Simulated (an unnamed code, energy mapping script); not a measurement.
# EuCd2As2: J from the energies of magnetic orders, part 2 of 3

Wanted: the magnetic order of EuCd2As2, its couplings and an estimate of its ordering temperature, by PBEsol+U (1.5 eV).

PBEsol with U = 1.5 eV on Eu f, ortho-atomic projectors; plane waves, U on orthogonalised atomic orbitals unless named otherwise, collinear spin, no spin–orbit coupling.

So far. Step 4 (Run 1 (parallel; cell A, 10 atoms)): The run ends ferromagnetic.

## Step 5: Compensated +− start in cell A (10 atoms)

This order reverses 4 of the 6 neighbours at 4.47 Å and 0 of the 2 neighbours at 7.28 Å, counted for an average magnetic atom.

The input, input.yaml:

```yaml
crystal:
  lattice:
    - [-4.470369844, 0.0, 0.0]
    - [0.0, 0.0, -7.27756699]
    - [0.0, -7.742907698, 0.0]
  atoms:
    - { symbol: Eu, position: [0.5, 0.0, 0.5], spin: 7.0 }
    - { symbol: Eu, position: [0.0, 0.0, 0.0], spin: -7.0 }
    - { symbol: Cd, position: [0.0, 0.6347575, 0.333333334] }
    - { symbol: Cd, position: [0.499999999, 0.6347575, 0.833333334] }
    - { symbol: Cd, position: [0.500000001, 0.3652425, 0.166666666] }
    - { symbol: Cd, position: [0.0, 0.3652425, 0.666666666] }
    - { symbol: As, position: [0.0, 0.24426205, 0.333333334] }
    - { symbol: As, position: [0.499999999, 0.24426205, 0.833333334] }
    - { symbol: As, position: [0.500000001, 0.75573795, 0.166666666] }
    - { symbol: As, position: [0.0, 0.75573795, 0.666666666] }
magnetization:
  spin_polarized: true
kpoints:
  mp_grid: { grid: [6, 4, 4] }
hamiltonian:
  xc: pbesol
  hubbard:
    sites:
      - { species: Eu, l: f, u_eff: 1.5 }
      - { site: 0, l: f, u_eff: 1.5, starting_ns: [{ spin: up, occupation_matrix: eu1_major }, { spin: down, occupation_matrix: eu1_minor }] }
      - { site: 1, l: f, u_eff: 1.5, starting_ns: [{ spin: up, occupation_matrix: eu1_minor }, { spin: down, occupation_matrix: eu1_major }] }
    projectors: ortho-atomic
    occupation_matrices:
      eu1_major:
        matrix:
          - [0.987, 0.0, 0.0, 0.0, 0.0, 0.0, 0.005]
          - [0.0, 0.984, 0.0, 0.0, -0.006, 0.0, 0.0]
          - [0.0, 0.0, 0.984, -0.006, 0.0, 0.0, 0.0]
          - [0.0, 0.0, -0.006, 0.979, 0.0, 0.0, 0.0]
          - [0.0, -0.006, 0.0, 0.0, 0.979, 0.0, 0.0]
          - [0.0, 0.0, 0.0, 0.0, 0.0, 0.989, 0.0]
          - [0.005, 0.0, 0.0, 0.0, 0.0, 0.0, 0.976]
      eu1_minor:
        matrix:
          - [0.002, 0.0, 0.0, 0.0, 0.0, 0.0, -0.001]
          - [0.0, 0.002, 0.0, 0.0, 0.0, 0.0, 0.0]
          - [0.0, 0.0, 0.002, 0.0, 0.0, 0.0, 0.0]
          - [0.0, 0.0, 0.0, 0.004, 0.0, 0.0, 0.0]
          - [0.0, 0.0, 0.0, 0.0, 0.004, 0.0, 0.0]
          - [0.0, 0.0, 0.0, 0.0, 0.0, 0.002, 0.0]
          - [-0.001, 0.0, 0.0, 0.0, 0.0, 0.0, 0.003]
scf:
  occupations: { method: fermi_dirac, width: 0.1 }
output:
  eigenvalues: true
  write_density: true
  write_potential: true
  elf: true
  volumetric_format: npy
```

Run with:

```console
dft run input.yaml --threads 4 --pin off --max-ram 8192MiB --backend cpu --events-out ev --progress --plain --runs-dir out
```

Numbers of over 12 decimals in the logs are rounded to 6 here.

The log of the run:

```text
[...]
Crystal: 10 atoms, lattice volume = 251.903 Å³
Basis set: ecut = 420 eV, 4943 PW (Γ)
Bands: 113, of which v1, the nominal top of the filled ones, is band 87 counted from 1 (86 counted from 0)
Symmetry: 4 space group operations
[...]
k-points: 40 of 96
[...]
Starting moments: Σ|m| = 14 μB on 2 of 10 sites
Starting magnetic order: antiferromagnet; a translation exchanges its spin sublattices: spin-degenerate at every k-point
[...]
SCF iter   1: F=—  HF=-69322.889257 eV  |F-HF|=—  |Δ(HF+E_count)|=         —  Δρ=1.63e-1 (↑1.63e-1 ↓1.63e-1)  dr2=1.93e1  dr2_m=5.91e1  M=0.000 μB ∫|m|=14.864 μB  β_m=1.00  ethr=3.10e-3  ⟨swp⟩=5.8  Hψ=14734  notcnv=0  defer=18
[...]
SCF iter  18: F=-69323.225188 eV  HF=-69323.225188 eV  |F-HF|=1.18e-8  |Δ(HF+E_count)|=   2.41e-8  Δρ=2.55e-6 (↑2.55e-6 ↓2.55e-6)  dr2=3.11e-8  dr2_m=8.40e-9  M=0.000 μB ∫|m|=14.126 μB  ethr=5.75e-11  ⟨swp⟩=11.4  Hψ=21642  notcnv=0
SCF 1 converged in 18 iterations: F = -69323.225188 eV  dr2 = 3.11e-8
[...]
SCF converged after 18 iterations
Magnetization: 0.0000 μB (87.0000 up, 87.0000 down)
Absolute magnetization: 14.1297 μB (∫|ρ↑−ρ↓|, with the PAW one-centre terms)
[...]
Per-site moments (μB) at R_I (Å): [(6.828509, 1.292737), (-6.828509, 1.292737), (0.00216929, 1.124892), (-0.00216929, 1.124892), (-0.00216929, 1.124892), (0.00216929, 1.124892), (-0.00354109, 1.124892), (0.00354109, 1.124892), (0.00354109, 1.124892), (-0.00354109, 1.124892)]
Free energy (F): -69323.225188 eV
[...]
Internal energy: -69323.169344 eV  (E = F + TS)
E sigma→0 (E₀):  -69323.197266 eV
Entropy (-TS):   -0.055844 eV (-5.584 meV/atom)
Fermi energy:    11.553629 eV
[...]
--- Specified on-site occupations, and those of the state reported ---
  electrons in the specified blocks: 13.7940 specified, 13.8072 found
[...]
--- Band table (eV; the first three rows and the last of 80) ---
  k-point 0 ↑: bands = [... 83 lower, 11.0141, 11.1085, 11.3876, 11.4079, 11.4176, 11.6528, 11.8309, 13.1580, ... 22 higher]
  k-point 1 ↑: bands = [... 83 lower, 11.0159, 11.0342, 11.2457, 11.2534, 11.9047, 12.0076, 12.2528, 13.1847, ... 22 higher]
  k-point 2 ↑: bands = [... 83 lower, 11.0033, 11.0127, 11.1210, 11.1466, 12.1607, 12.4554, 12.6279, 12.7601, ... 22 higher]
  k-point 39 ↓: bands = [... 83 lower, 11.0611, 11.0741, 11.0932, 11.0996, 12.1033, 12.1072, 12.6022, 12.7752, ... 22 higher]
Occupation matrices written to <dir>
```

Elapsed: 32 s, on 4 threads of Arm Neoverse V2, shared host; peak memory 2 GiB.

Spin moment in the sphere by atom:

```csv
atom,spin moment in the sphere (μB)
Eu1,6.83
Eu2,-6.83
Cd3,0.00
Cd4,0.00
Cd5,0.00
Cd6,0.00
As7,0.00
As8,0.00
As9,0.00
As10,0.00
```

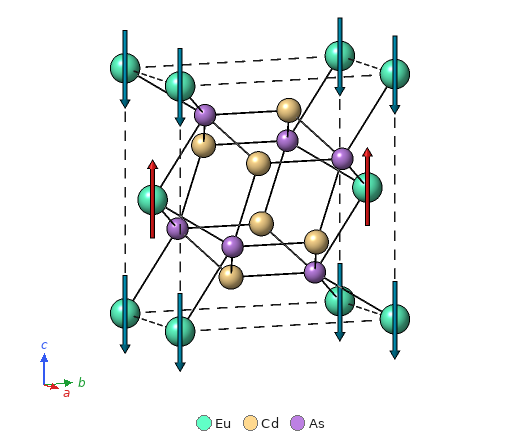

Spin moment in the sphere as arrows, the longest 6.83 μB. Up and down stand for the sign. Arrows give size and sign along the axis of quantisation, drawn up and down the page. The two directions have two colours. Some periodic images of atoms are drawn too.

The run ends antiferromagnetic, 9.64 meV a magnetic atom above the parallel order of its cell (energies taken at zero occupation width, not the printed F).

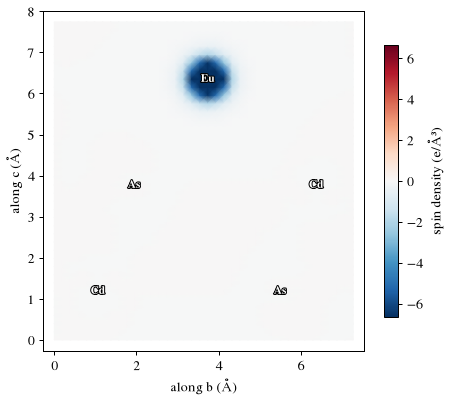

Spin density in the bc plane at fractional x = 0.000, with atoms of Eu and Cd and As within 0.2 Å of it. The map starts off the cell's origin, so that atoms lie inside it.

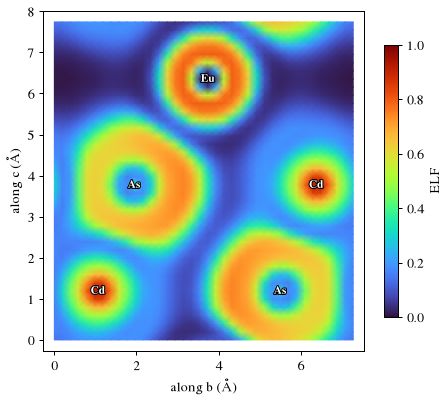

ELF in the bc plane at fractional x = 0.000, with atoms of Eu and Cd and As within 0.2 Å of it. It is the smooth field of the valence electrons, not physical close to the nuclei. The map starts off the cell's origin, so that atoms lie inside it.

## Step 6: Run 3 (parallel; cell B, 10 atoms)

The parallel order again, as the reference for this cell.

This run holds the same structure in another cell (b 7.278 → 7.743 Å, c 7.743 → 8.541 Å, α 90.0 → 117.0°, β 90.0 → 105.2°).

The input, input.yaml:

```yaml
crystal:
  lattice:
    - [-4.470369844, 0.0, 0.0]
    - [0.0, 7.742907698, 0.0]
    - [2.235184922, -3.871453849, -7.27756699]
  atoms:
    - { symbol: Eu, position: [0.0, 0.0, 0.0], spin: 7.0 }
    - { symbol: Eu, position: [0.5, 0.5, 0.0], spin: 7.0 }
    - { symbol: Cd, position: [0.31737875, 0.984045416, 0.6347575] }
    - { symbol: Cd, position: [0.81737875, 0.484045417, 0.6347575] }
    - { symbol: Cd, position: [0.68262125, 0.015954584, 0.3652425] }
    - { symbol: Cd, position: [0.18262125, 0.515954583, 0.3652425] }
    - { symbol: As, position: [0.122131024, 0.788797692, 0.24426205] }
    - { symbol: As, position: [0.622131025, 0.288797692, 0.24426205] }
    - { symbol: As, position: [0.877868975, 0.211202308, 0.75573795] }
    - { symbol: As, position: [0.377868975, 0.711202308, 0.75573795] }
magnetization:
  spin_polarized: true
kpoints:
  mp_grid: { grid: [6, 4, 6] }
hamiltonian:
  xc: pbesol
  hubbard:
    sites:
      - { species: Eu, l: f, u_eff: 1.5 }
      - { site: 0, l: f, u_eff: 1.5, starting_ns: [{ spin: up, occupation_matrix: eu1_major }, { spin: down, occupation_matrix: eu1_minor }] }
      - { site: 1, l: f, u_eff: 1.5, starting_ns: [{ spin: up, occupation_matrix: eu1_major }, { spin: down, occupation_matrix: eu1_minor }] }
    projectors: ortho-atomic
    occupation_matrices:
      eu1_major:
        matrix:
          - [0.987, 0.0, 0.0, 0.0, 0.0, 0.0, 0.005]
          - [0.0, 0.984, 0.0, 0.0, -0.006, 0.0, 0.0]
          - [0.0, 0.0, 0.984, -0.006, 0.0, 0.0, 0.0]
          - [0.0, 0.0, -0.006, 0.979, 0.0, 0.0, 0.0]
          - [0.0, -0.006, 0.0, 0.0, 0.979, 0.0, 0.0]
          - [0.0, 0.0, 0.0, 0.0, 0.0, 0.989, 0.0]
          - [0.005, 0.0, 0.0, 0.0, 0.0, 0.0, 0.976]
      eu1_minor:
        matrix:
          - [0.002, 0.0, 0.0, 0.0, 0.0, 0.0, -0.001]
          - [0.0, 0.002, 0.0, 0.0, 0.0, 0.0, 0.0]
          - [0.0, 0.0, 0.002, 0.0, 0.0, 0.0, 0.0]
          - [0.0, 0.0, 0.0, 0.004, 0.0, 0.0, 0.0]
          - [0.0, 0.0, 0.0, 0.0, 0.004, 0.0, 0.0]
          - [0.0, 0.0, 0.0, 0.0, 0.0, 0.002, 0.0]
          - [-0.001, 0.0, 0.0, 0.0, 0.0, 0.0, 0.003]
scf:
  occupations: { method: fermi_dirac, width: 0.1 }
output:
  eigenvalues: true
```

The log of the run:

```text
[...]
Crystal: 10 atoms, lattice volume = 251.903 Å³
Basis set: ecut = 420 eV, 4947 PW (Γ)
Bands: 113, of which v1, the nominal top of the filled ones, is band 87 counted from 1 (86 counted from 0)
Symmetry: 8 space group operations
[...]
k-points: 47 of 144
[...]
Starting moments: Σ|m| = 14 μB on 2 of 10 sites
[...]
k-point 1 ↑: bands = [... 83 lower, 10.9368, 10.9370, 10.9476, 10.9540, 10.9666, 10.9761, 10.9906, 11.0629, ... 22 higher]
  k-point 2 ↑: bands = [... 83 lower, 10.9376, 10.9377, 10.9468, 10.9514, 10.9534, 10.9819, 10.9907, 11.0119, ... 22 higher]
  k-point 46 ↓: bands = [... 83 lower, 13.1448, 13.2925, 13.9646, 14.0415, 14.4927, 15.2708, 15.6229, 16.0087, ... 22 higher]
Occupation matrices written to <dir>
[key lines of the parts left out:]
SCF converged after 16 iterations
Magnetization: 13.9169 μB (93.9584 up, 80.0416 down)
Free energy (F): -69323.241328 eV
Fermi energy:    11.565107 eV
```

The job ended after 54 s (4 threads; peak memory 2.4 GiB; 3.5 min of CPU time).

The run ends ferromagnetic. For each magnetic atom its energy differs from the parallel run of the first cell by 0.15 meV, an error that one common reference would have brought in.

## Step 7: Compensated +− start in cell B (10 atoms)

This order reverses 4 of the 6 neighbours at 4.47 Å and 2 of the 2 neighbours at 7.28 Å, counted for an average magnetic atom.

input.yaml: that of step 6 with these lines changed.

```diff
@@ -7,3 +7,3 @@
     - { symbol: Eu, position: [0.0, 0.0, 0.0], spin: 7.0 }
-    - { symbol: Eu, position: [0.5, 0.5, 0.0], spin: 7.0 }
+    - { symbol: Eu, position: [0.5, 0.5, 0.0], spin: -7.0 }
     - { symbol: Cd, position: [0.31737875, 0.984045416, 0.6347575] }
@@ -26,3 +26,3 @@
       - { site: 0, l: f, u_eff: 1.5, starting_ns: [{ spin: up, occupation_matrix: eu1_major }, { spin: down, occupation_matrix: eu1_minor }] }
-      - { site: 1, l: f, u_eff: 1.5, starting_ns: [{ spin: up, occupation_matrix: eu1_major }, { spin: down, occupation_matrix: eu1_minor }] }
+      - { site: 1, l: f, u_eff: 1.5, starting_ns: [{ spin: up, occupation_matrix: eu1_minor }, { spin: down, occupation_matrix: eu1_major }] }
     projectors: ortho-atomic
```

The log of the run:

```text
[...]
Crystal: 10 atoms, lattice volume = 251.903 Å³
Basis set: ecut = 420 eV, 4947 PW (Γ)
Bands: 113, of which v1, the nominal top of the filled ones, is band 87 counted from 1 (86 counted from 0)
Symmetry: 4 space group operations
[...]
k-points: 47 of 144
[...]
Starting moments: Σ|m| = 14 μB on 2 of 10 sites
[...]
k-point 1 ↑: bands = [... 83 lower, 11.0055, 11.0371, 11.3265, 11.3547, 11.4408, 12.0571, 12.0887, 12.7157, ... 22 higher]
  k-point 2 ↑: bands = [... 83 lower, 10.9912, 11.0214, 11.2148, 11.2331, 11.3695, 11.9232, 12.4601, 13.0760, ... 22 higher]
  k-point 46 ↓: bands = [... 83 lower, 10.9990, 11.0229, 11.0353, 11.0601, 11.9149, 12.0988, 12.7110, 13.0824, ... 22 higher]
Occupation matrices written to <dir>
[key lines of the parts left out:]
SCF converged after 18 iterations
Magnetization: 0.0000 μB (87.0000 up, 87.0000 down)
Free energy (F): -69323.225142 eV
Fermi energy:    11.558385 eV
```

It took 59 s on 4 threads; peak memory 2.4 GiB.

The run ends antiferromagnetic, 9.25 meV a magnetic atom above the parallel order of its cell (energies taken at zero occupation width, not the printed F).

## Step 8: Run 5 (parallel; cell C, 10 atoms)

A new cell needs its own zero of energy.

This run holds the same structure in another cell (b 7.743 → 4.470 Å, c 8.541 → 14.555 Å, α 117.0 → 90.0°, β 105.2 → 90.0°, γ 90.0 → 120.0°).

The input, input.yaml:

```yaml
crystal:
  lattice:
    - [4.470369844, 0.0, 0.0]
    - [-2.235184922, 3.871453849, 0.0]
    - [0.0, 0.0, 14.55513398]
  atoms:
    - { symbol: Eu, position: [0.0, 0.0, 0.0], spin: 7.0 }
    - { symbol: Eu, position: [0.0, 0.0, 0.5], spin: 7.0 }
    - { symbol: Cd, position: [0.666666667, 0.333333333, 0.18262125] }
    - { symbol: Cd, position: [0.666666667, 0.333333333, 0.68262125] }
    - { symbol: Cd, position: [0.333333333, 0.666666667, 0.31737875] }
    - { symbol: Cd, position: [0.333333333, 0.666666667, 0.81737875] }
    - { symbol: As, position: [0.666666667, 0.333333333, 0.377868975] }
    - { symbol: As, position: [0.666666667, 0.333333333, 0.877868975] }
    - { symbol: As, position: [0.333333333, 0.666666667, 0.122131025] }
    - { symbol: As, position: [0.333333333, 0.666666667, 0.622131025] }
magnetization:
  spin_polarized: true
kpoints:
  mp_grid: { grid: [7, 7, 2] }
hamiltonian:
  xc: pbesol
  hubbard:
    sites:
      - { species: Eu, l: f, u_eff: 1.5 }
      - { site: 0, l: f, u_eff: 1.5, starting_ns: [{ spin: up, occupation_matrix: eu1_major }, { spin: down, occupation_matrix: eu1_minor }] }
      - { site: 1, l: f, u_eff: 1.5, starting_ns: [{ spin: up, occupation_matrix: eu1_major }, { spin: down, occupation_matrix: eu1_minor }] }
    projectors: ortho-atomic
    occupation_matrices:
      eu1_major:
        matrix:
          - [0.987, 0.0, 0.0, 0.0, 0.0, 0.0, 0.005]
          - [0.0, 0.984, 0.0, 0.0, -0.006, 0.0, 0.0]
          - [0.0, 0.0, 0.984, -0.006, 0.0, 0.0, 0.0]
          - [0.0, 0.0, -0.006, 0.979, 0.0, 0.0, 0.0]
          - [0.0, -0.006, 0.0, 0.0, 0.979, 0.0, 0.0]
          - [0.0, 0.0, 0.0, 0.0, 0.0, 0.989, 0.0]
          - [0.005, 0.0, 0.0, 0.0, 0.0, 0.0, 0.976]
      eu1_minor:
        matrix:
          - [0.002, 0.0, 0.0, 0.0, 0.0, 0.0, -0.001]
          - [0.0, 0.002, 0.0, 0.0, 0.0, 0.0, 0.0]
          - [0.0, 0.0, 0.002, 0.0, 0.0, 0.0, 0.0]
          - [0.0, 0.0, 0.0, 0.004, 0.0, 0.0, 0.0]
          - [0.0, 0.0, 0.0, 0.0, 0.004, 0.0, 0.0]
          - [0.0, 0.0, 0.0, 0.0, 0.0, 0.002, 0.0]
          - [-0.001, 0.0, 0.0, 0.0, 0.0, 0.0, 0.003]
scf:
  occupations: { method: fermi_dirac, width: 0.1 }
output:
  eigenvalues: true
```

The log of the run:

```text
[...]
Crystal: 10 atoms, lattice volume = 251.903 Å³
Basis set: ecut = 420 eV, 4975 PW (Γ)
Bands: 113, of which v1, the nominal top of the filled ones, is band 87 counted from 1 (86 counted from 0)
Symmetry: 24 space group operations
[...]
k-points: 16 of 98
[...]
Starting moments: Σ|m| = 14 μB on 2 of 10 sites
[...]
k-point 1 ↑: bands = [... 83 lower, 10.9356, 10.9356, 10.9356, 10.9721, 10.9721, 10.9881, 10.9881, 11.4316, ... 22 higher]
  k-point 2 ↑: bands = [... 83 lower, 10.9366, 10.9383, 10.9388, 10.9886, 10.9893, 11.0127, 11.0232, 11.0378, ... 22 higher]
  k-point 15 ↓: bands = [... 83 lower, 13.4729, 14.2793, 14.2793, 14.6542, 14.6542, 15.0963, 15.0963, 15.3952, ... 22 higher]
Occupation matrices written to <dir>
[key lines of the parts left out:]
SCF converged after 18 iterations
Magnetization: 13.9171 μB (93.9585 up, 80.0415 down)
Free energy (F): -69323.238715 eV
Fermi energy:    11.560077 eV
```

Wall time 21 s (4 threads); peak memory 1.4 GiB.

The run ends ferromagnetic. For each magnetic atom its energy differs from the parallel run of the first cell by 1.83 meV, an error that one common reference would have brought in.

## Step 9: Order 6: compensated +−, cell C of 10 atoms

This order reverses 0 of the 6 neighbours at 4.47 Å and 2 of the 2 neighbours at 7.28 Å, counted for an average magnetic atom.

input.yaml: that of step 8 with these lines changed.

```diff
@@ -7,3 +7,3 @@
     - { symbol: Eu, position: [0.0, 0.0, 0.0], spin: 7.0 }
-    - { symbol: Eu, position: [0.0, 0.0, 0.5], spin: 7.0 }
+    - { symbol: Eu, position: [0.0, 0.0, 0.5], spin: -7.0 }
     - { symbol: Cd, position: [0.666666667, 0.333333333, 0.18262125] }
@@ -26,3 +26,3 @@
       - { site: 0, l: f, u_eff: 1.5, starting_ns: [{ spin: up, occupation_matrix: eu1_major }, { spin: down, occupation_matrix: eu1_minor }] }
-      - { site: 1, l: f, u_eff: 1.5, starting_ns: [{ spin: up, occupation_matrix: eu1_major }, { spin: down, occupation_matrix: eu1_minor }] }
+      - { site: 1, l: f, u_eff: 1.5, starting_ns: [{ spin: up, occupation_matrix: eu1_minor }, { spin: down, occupation_matrix: eu1_major }] }
     projectors: ortho-atomic
```

The log of the run:

```text
[...]
Crystal: 10 atoms, lattice volume = 251.903 Å³
Basis set: ecut = 420 eV, 4975 PW (Γ)
Bands: 113, of which v1, the nominal top of the filled ones, is band 87 counted from 1 (86 counted from 0)
Symmetry: 12 space group operations
[...]
k-points: 16 of 98
[...]
Starting moments: Σ|m| = 14 μB on 2 of 10 sites
[...]
k-point 1 ↑: bands = [... 83 lower, 10.9969, 10.9973, 11.2817, 11.4422, 11.4422, 11.5091, 12.3076, 12.3104, ... 22 higher]
  k-point 2 ↑: bands = [... 83 lower, 10.9993, 11.0384, 11.1951, 11.2519, 12.0311, 12.2533, 12.3769, 12.9514, ... 22 higher]
  k-point 15 ↓: bands = [... 83 lower, 10.9502, 10.9704, 10.9820, 11.0034, 13.0787, 13.0935, 13.2959, 13.3984, ... 22 higher]
Occupation matrices written to <dir>
[key lines of the parts left out:]
SCF converged after 17 iterations
Magnetization: 0.0000 μB (87.0000 up, 87.0000 down)
Free energy (F): -69323.234143 eV
Fermi energy:    11.559518 eV
```

Wall time 13 s (4 threads); peak memory 1.4 GiB; 51 s of CPU time.

The run ends antiferromagnetic, 2.78 meV a magnetic atom above the parallel order of its cell (energies taken at zero occupation width, not the printed F).

[end of part 2 of 3]

[Logs and program files are shortened in this print: banners, set-up blocks, solver, clock and traceback lines can be left out without a mark of their own.]

[Logs are printed without paths, hosts, clocks, repeated set-up lines and the standing remarks that a program may print on its own settings, such as how far it seeks lower states.]

[Hosts, paths, dates, database ids (printed as entryN), source tags and the programs' standing remarks are cut or masked in the printed files.]

[Where a cell is said to come from a database of computed structures, the database is the Materials Project.]
